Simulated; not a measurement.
# SrAlSi(001) seen layer by layer

A film of SrAlSi (space group P6̄m2) with (001) faces that both end in Al and Si, which leaves the slab with another make-up than the crystal, 7 atomic planes thick (a = 4.250 Å in the plane). Dots are coloured by the share of each state in the outer layers of the two faces and the vacuum beyond; lines join the levels by number. Taken from an LDA calculation by the program (a plane-wave cutoff of 420 eV and 12 × 12 × 1 k-points). Zero is the Fermi level.

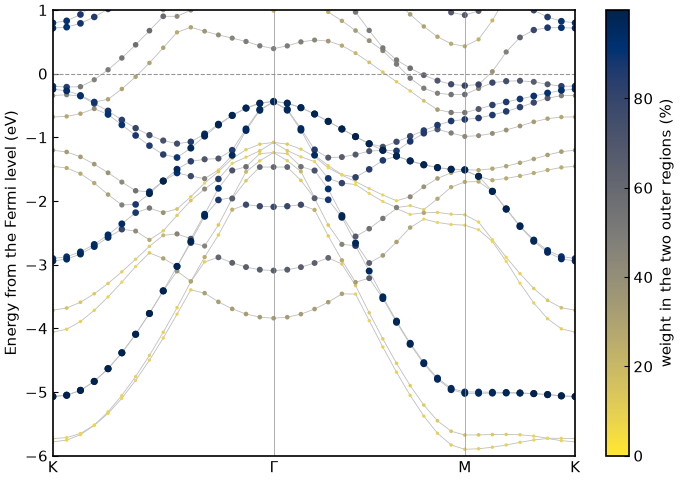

**Which states would you call surface states, and how can you tell?** Those with their weight in the outer layers and next to none in the middle, such as the level at −5.07 eV at K. With only 7 planes, though, a film level with a node in the middle can look much the same.

**Why are there so many separate lines?** The slab is 7 atomic planes thick, so each bulk band appears as a bundle of standing waves across the film.

Levels at the labelled points that keep to the outer layers:

| point | energy (eV) | weight in the two outer regions (%) | weight in the middle region (%) |
| --- | --- | --- | --- |
| K | −5.07 | 100 | 0 |
| M | −1.51 | 98 | 2 |
| Γ | −0.44 | 97 | 3 |
| M | −5.02 | 96 | 4 |

For comparison, half of all levels shown have more than 51 % of their weight in the outer regions and more than 49 % in the middle one. In a film of 7 planes other surface states can reach the middle too and so miss this list.

Whether SrAlSi takes this crystal structure at room conditions isn't tested here. Spin–orbit coupling is left out.

Run time: 17 s on 4 threads of Intel Xeon 6975P-C (Granite Rapids), shared host (SCF, states at listed k-points, fields at the nuclei and DOS, LDA, Sr3Al4Si4, 11 atoms, k-mesh 12×12×1, cutoff 420 eV).
